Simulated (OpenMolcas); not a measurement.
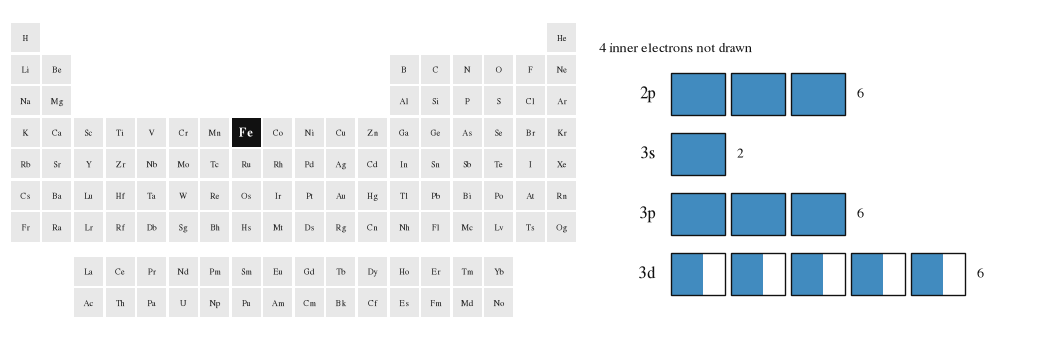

**Figure 1.** Left, the place of iron in the periodic table; right, the outer shells of the leading configuration of the lowest level: a box for each of the 2l + 1 orbitals, shaded by the share of the shell that is filled, with the electron count at the right.

# Multiconfigurational calculation for Fe²⁺ (part 1 of 2)

- system: Fe²⁺, among 6 point charges of −1.6 e at 2 Å, octahedron (Oh), whose field is part of the energies.
- method: state-averaged CASSCF, active space 6 electrons in the shell 3d, basis ANO-RCC-VDZP, DKH2 scalar Hamiltonian, spin-orbit coupling by RASSI with atomic mean-field integrals (OpenMolcas)

Input:
```
&GATEWAY
Coord
1

Fe 0.0 0.0 0.0
Basis=ANO-RCC-VDZP
Group=XYZ
NoMove
AngMom=0.0 0.0 0.0
AMFI
XField
3 Angstrom 0
2.000000 0.000000 0.000000 -1.600000
0.000000 2.000000 0.000000 -1.600000
0.000000 0.000000 2.000000 -1.600000
&SEWARD
&RASSCF
FileOrb=start.orb
Symmetry=1
Spin=5
nActEl=6 0 0
Inactive=3 6
Ras2=5 0
CIRoot=5 5 1
SDav=5
CIMx=300
Iter=120 100
PrWF=0.3
OrbListing=Nothing
MaxOrb=0
>>> COPY $Project.JobIph JOB001
&RASSCF
FileOrb=start.orb
Symmetry=1
Spin=3
nActEl=6 0 0
Inactive=3 6
Ras2=5 0
CIRoot=45 45 1
SDav=45
CIMx=300
Iter=120 100
PrWF=0.3
OrbListing=Nothing
MaxOrb=0
>>> COPY $Project.JobIph JOB002
&RASSCF
FileOrb=start.orb
Symmetry=1
Spin=1
nActEl=6 0 0
Inactive=3 6
Ras2=5 0
CIRoot=50 50 1
SDav=50
CIMx=300
Iter=120 100
PrWF=0.3
OrbListing=Nothing
MaxOrb=0
>>> COPY $Project.JobIph JOB003
&RASSI
NrOfJobIphs=3 5 45 50
1 2 3 4 5
1 2 3 4 5 6 7 8 9 10 11 12 13 14 15 16 17 18 19 20 21 22 23 24 25 26 27
28 29 30 31 32 33 34 35 36 37 38 39 40 41 42 43 44 45
1 2 3 4 5 6 7 8 9 10 11 12 13 14 15 16 17 18 19 20 21 22 23 24 25 26 27
28 29 30 31 32 33 34 35 36 37 38 39 40 41 42 43 44 45 46 47 48 49 50
IphNames
JOB001
JOB002
JOB003
EJob
SpinOrbit
DIPRint=1.0
SOCoupling=1000.0
Subsets=2
Property=9
'ANGMOM' 1 'ANGMOM' 2 'ANGMOM' 3 'MLTPL  1' 1 'MLTPL  1' 2 'MLTPL  1' 3
'AMFI' 1 'AMFI' 2 'AMFI' 3
SOProperty=3
'ANGMOM' 1 'ANGMOM' 2 'ANGMOM' 3
```

The file start.orb holds starting orbitals from an earlier step. A driver script formed the levels outside the program, from RASSI's spin-orbit matrix and the active-space energies, averaged over the components of each term or state.

Hardware: 1 CPU thread, shared host.

Launched with:
```bash
OMP_NUM_THREADS=1 MOLCAS_MEM=1689 MOLCAS_PROJECT=a pymolcas a.inp > a.log  # once for each step of the input, in one work folder
```

The program's output (extracts):
```
--- SEWARD ---
Basis set label: FE.ANO-RCC...5S4P2D1F.

      Electronic valence basis set:
      ------------------
      Associated Effective Charge  26.000000 au
      Associated Actual Charge     26.000000 au
      Nuclear Model: Point charge

      Shell  nPrim  nBasis  Cartesian Spherical Contaminant
         s      21       5        X
         p      15       4        X
         d      10       2                 X
         f       6       1                 X
                  Relativistic Douglas-Kroll-Hess integrals:
                    - DKH order of Hamiltonian: 2
                    - DKH order of Properties : 0
                  Atomic mean-field integrals
--- RASSCF ---
Wave function specifications:
      -----------------------------

      Number of closed shell electrons          18
      Number of electrons in active shells       6
      Max number of holes in RAS1 space          0
      Max nr of electrons in RAS3 space          0
      Number of inactive orbitals                9
      Number of active orbitals                  5
      Number of secondary orbitals              20
      Spin quantum number                      2.0
      State symmetry                             1
Orbital specifications:
      -----------------------

      Symmetry species                           1   2
                                                ag  au
      Frozen orbitals                            0   0
      Inactive orbitals                          3   6
      Active orbitals                            5   0
      RAS1 orbitals                              0   0
      RAS2 orbitals                              5   0
      RAS3 orbitals                              0   0
      Secondary orbitals                         7  13
      Deleted orbitals                           0   0
      Number of basis functions                 15  19
      Number of CSFs                             5
      Number of root(s) required                 5
      Iter CI   SX   CI       RASSCF       Energy    max ROT     max BLB   max BLB  Level Ln srch  Step   QN
          iter iter root      energy       change     param      element    value   shift minimum  type update
 Nr of preliminary CI iterations:   1
      Total energies have been shifted. Add                -1000.00 au
        1   1    5    0  -275.56280262    0.00E+00  -8.03E-02    6  13 1  1.81E-01*  0.42   0.00    SX    NO
        2   1    5    0  -275.59535427   -3.26E-02*  2.79E-02    6  12 2  1.30E-01*  0.58   0.00    SX    NO
        3   1    5    0  -275.60254333   -7.19E-03* -1.51E-02    6  12 2 -4.06E-02*  0.51   0.00    SX    NO
        4   1    5    0  -275.60381792   -1.27E-03* -6.34E-03    6  12 2  2.36E-02*  0.54   0.00    SX    NO
        5   1    5    0  -275.60410713   -2.89E-04* -2.09E-03    6  12 2 -9.94E-03*  0.52   0.70    QN   YES
        6   1    4    0  -275.60418273   -7.56E-05* -4.45E-04    8  15 1  9.47E-04*  0.53   1.04    QN   YES
        7   1    4    0  -275.60418417   -1.44E-06* -2.68E-04    8  15 1  2.95E-04*  0.53   1.60    LS   YES
        8   1    4    0  -275.60418441   -2.37E-07*  6.13E-05    6  12 2  1.61E-04*  0.53   1.00    QN   YES
        9   1    3    0  -275.60418445   -3.91E-08* -8.16E-06    4  11 1 -1.61E-05   0.53   1.09    QN   YES
       10   1    3    0  -275.60418445   -6.10E-10   1.15E-06    5  11 2 -6.67E-06   0.53   1.17    QN   YES
      Convergence after 10 iterations
       11   1    3    0  -275.60418445   -3.14E-11   1.15E-06    4  10 2 -1.06E-06   0.53   1.17    QN   YES
      Natural orbitals and occupation numbers for root  1
      sym 1:   1.000000   2.000000   1.000000   1.000000   1.000000
      Natural orbitals and occupation numbers for root  2
      sym 1:   1.000000   1.000000   1.000000   2.000000   1.000000
      Natural orbitals and occupation numbers for root  3
      sym 1:   2.000000   1.000000   1.000000   1.000000   1.000000
::    RASSCF root number  1 Total energy:  -1275.61389016
::    RASSCF root number  2 Total energy:  -1275.61389016
::    RASSCF root number  3 Total energy:  -1275.61389016
::    RASSCF root number  4 Total energy:  -1275.58962588
::    RASSCF root number  5 Total energy:  -1275.58962588
--- RASSCF ---
Wave function specifications:
      -----------------------------

      Number of closed shell electrons          18
      Number of electrons in active shells       6
      Max number of holes in RAS1 space          0
      Max nr of electrons in RAS3 space          0
      Number of inactive orbitals                9
      Number of active orbitals                  5
      Number of secondary orbitals              20
      Spin quantum number                      1.0
      State symmetry                             1
Orbital specifications:
      -----------------------

      Symmetry species                           1   2
                                                ag  au
      Frozen orbitals                            0   0
      Inactive orbitals                          3   6
      Active orbitals                            5   0
      RAS1 orbitals                              0   0
      RAS2 orbitals                              5   0
      RAS3 orbitals                              0   0
      Secondary orbitals                         7  13
      Deleted orbitals                           0   0
      Number of basis functions                 15  19
      Number of CSFs                            45
      Number of root(s) required                45
      Iter CI   SX   CI       RASSCF       Energy    max ROT     max BLB   max BLB  Level Ln srch  Step   QN
          iter iter root      energy       change     param      element    value   shift minimum  type update
 Nr of preliminary CI iterations:   1
      Total energies have been shifted. Add                -1000.00 au
        1   1    3    0  -275.44961813    0.00E+00   9.17E-03    8  15 1 -2.05E-02*  0.53   0.00    SX    NO
        2   1    5    0  -275.45032683   -7.09E-04* -1.98E-03    6  10 2 -1.80E-02*  0.51   0.00    SX    NO
        3   1    5    0  -275.45042973   -1.03E-04*  1.61E-03    6  10 2  3.59E-03*  0.51   0.00    SX    NO
        4   1    5    0  -275.45044899   -1.93E-05*  5.87E-04    6  10 2 -3.20E-03*  0.51   0.00    SX    NO
        5   1    4    0  -275.45045303   -4.05E-06*  2.30E-04    6  10 2  1.13E-03*  0.51   0.68    QN   YES
        6   1    3    0  -275.45045422   -1.18E-06*  1.48E-05    6  10 2 -6.49E-05   0.51   1.02    QN   YES
        7   1    3    0  -275.45045422   -6.63E-09  -4.48E-06    6  10 2 -2.31E-05   0.51   1.36    QN   YES
      Convergence after  7 iterations
        8   1    3    0  -275.45045422   -5.37E-10  -4.48E-06    8  15 1  4.62E-07   0.51   1.36    QN   YES
      Natural orbitals and occupation numbers for root  1
      sym 1:   0.828265   1.266903   1.674152   1.858167   0.372513
      Natural orbitals and occupation numbers for root  2
      sym 1:   0.846721   1.689756   1.858028   1.250827   0.354667
      Natural orbitals and occupation numbers for root  3
      sym 1:   0.184725   1.832676   1.107755   1.852975   1.021869
::    RASSCF root number  1 Total energy:  -1275.52264952
::    RASSCF root number  2 Total energy:  -1275.52264952
::    RASSCF root number  3 Total energy:  -1275.52264952
::    RASSCF root number  4 Total energy:  -1275.51451953
::    RASSCF root number  5 Total energy:  -1275.51451953
::    RASSCF root number  6 Total energy:  -1275.51451953
::    RASSCF root number  7 Total energy:  -1275.50757013
::    RASSCF root number  8 Total energy:  -1275.50757013
::    RASSCF root number  9 Total energy:  -1275.50757013
::    RASSCF root number 10 Total energy:  -1275.49969870
::    RASSCF root number 11 Total energy:  -1275.49969870
::    RASSCF root number 12 Total energy:  -1275.49428858
::    RASSCF root number 13 Total energy:  -1275.49428858
::    RASSCF root number 14 Total energy:  -1275.49428858
::    RASSCF root number 15 Total energy:  -1275.49256266
::    RASSCF root number 16 Total energy:  -1275.49256266
::    RASSCF root number 17 Total energy:  -1275.49256266
::    RASSCF root number 18 Total energy:  -1275.48296701
::    RASSCF root number 19 Total energy:  -1275.48154174
::    RASSCF root number 20 Total energy:  -1275.48154174
::    RASSCF root number 21 Total energy:  -1275.48154174
::    RASSCF root number 22 Total energy:  -1275.48129388
::    RASSCF root number 23 Total energy:  -1275.48129388
::    RASSCF root number 24 Total energy:  -1275.48129388
::    RASSCF root number 25 Total energy:  -1275.47434477
::    RASSCF root number 26 Total energy:  -1275.47434477
::    RASSCF root number 27 Total energy:  -1275.46592042
::    RASSCF root number 28 Total energy:  -1275.46033973
::    RASSCF root number 29 Total energy:  -1275.46033973
::    RASSCF root number 30 Total energy:  -1275.46033973
--- RASSCF ---
Wave function specifications:
      -----------------------------

      Number of closed shell electrons          18
      Number of electrons in active shells       6
      Max number of holes in RAS1 space          0
      Max nr of electrons in RAS3 space          0
      Number of inactive orbitals                9
      Number of active orbitals                  5
      Number of secondary orbitals              20
      Spin quantum number                      0.0
      State symmetry                             1
Orbital specifications:
      -----------------------

      Symmetry species                           1   2
                                                ag  au
      Frozen orbitals                            0   0
      Inactive orbitals                          3   6
      Active orbitals                            5   0
      RAS1 orbitals                              0   0
      RAS2 orbitals                              5   0
      RAS3 orbitals                              0   0
      Secondary orbitals                         7  13
      Deleted orbitals                           0   0
      Number of basis functions                 15  19
      Number of CSFs                            50
      Number of root(s) required                50
      Iter CI   SX   CI       RASSCF       Energy    max ROT     max BLB   max BLB  Level Ln srch  Step   QN
          iter iter root      energy       change     param      element    value   shift minimum  type update
 Nr of preliminary CI iterations:   1
      Total energies have been shifted. Add                -1000.00 au
        1   1    3    0  -275.37400504    0.00E+00  -4.60E-03    8  15 1 -1.02E-02*  0.51   0.00    SX    NO
        2   1    5    0  -275.37417862   -1.74E-04* -9.18E-04    6  10 2 -8.50E-03*  0.50   0.00    SX    NO
        3   1    4    0  -275.37420476   -2.61E-05* -8.41E-04    8  15 1 -1.87E-03*  0.50   0.00    SX    NO
        4   1    4    0  -275.37420987   -5.11E-06*  3.03E-04    6  10 2 -1.57E-03*  0.50   0.00    SX    NO
        5   1    4    0  -275.37421100   -1.13E-06*  1.22E-04    6  10 2  5.87E-04*  0.50   0.68    QN   YES
        6   1    3    0  -275.37421135   -3.51E-07* -7.39E-06    6  10 2 -3.00E-05   0.50   1.01    QN   YES
        7   1    3    0  -275.37421136   -1.49E-09   2.26E-06    6  10 2 -1.03E-05   0.50   1.36    QN   YES
      Convergence after  7 iterations
        8   1    3    0  -275.37421136   -1.23E-10   2.26E-06    6   7 2  1.23E-07   0.50   1.36    QN   YES
      Natural orbitals and occupation numbers for root  1
      sym 1:   1.912673   1.912673   0.130990   1.912673   0.130990
      Natural orbitals and occupation numbers for root  2
      sym 1:   1.942367   1.720565   0.319658   1.222358   0.795052
      Natural orbitals and occupation numbers for root  3
      sym 1:   1.942371   1.720797   0.319440   1.222122   0.795270
::    RASSCF root number  1 Total energy:  -1275.48830615
::    RASSCF root number  2 Total energy:  -1275.47598508
::    RASSCF root number  3 Total energy:  -1275.47598508
::    RASSCF root number  4 Total energy:  -1275.47598508
::    RASSCF root number  5 Total energy:  -1275.46367299
::    RASSCF root number  6 Total energy:  -1275.46367299
::    RASSCF root number  7 Total energy:  -1275.46367299
::    RASSCF root number  8 Total energy:  -1275.45513089
::    RASSCF root number  9 Total energy:  -1275.45513089
::    RASSCF root number 10 Total energy:  -1275.45172239
::    RASSCF root number 11 Total energy:  -1275.44717994
::    RASSCF root number 12 Total energy:  -1275.44688570
::    RASSCF root number 13 Total energy:  -1275.44688570
::    RASSCF root number 14 Total energy:  -1275.44688570
::    RASSCF root number 15 Total energy:  -1275.44568770
::    RASSCF root number 16 Total energy:  -1275.44568770
::    RASSCF root number 17 Total energy:  -1275.44568770
::    RASSCF root number 18 Total energy:  -1275.43591403
::    RASSCF root number 19 Total energy:  -1275.43591403
::    RASSCF root number 20 Total energy:  -1275.42969052
::    RASSCF root number 21 Total energy:  -1275.42969052
::    RASSCF root number 22 Total energy:  -1275.42969052
::    RASSCF root number 23 Total energy:  -1275.41422251
::    RASSCF root number 24 Total energy:  -1275.41422251
::    RASSCF root number 25 Total energy:  -1275.41422251
::    RASSCF root number 26 Total energy:  -1275.41230496
::    RASSCF root number 27 Total energy:  -1275.39453745
::    RASSCF root number 28 Total energy:  -1275.39453745
::    RASSCF root number 29 Total energy:  -1275.37858332
::    RASSCF root number 30 Total energy:  -1275.37333610
```

(Continued in part 2.) Outcome of the run: converged.

The OpenMolcas run behind this took 24 s of wall time on one thread (processor not recorded).
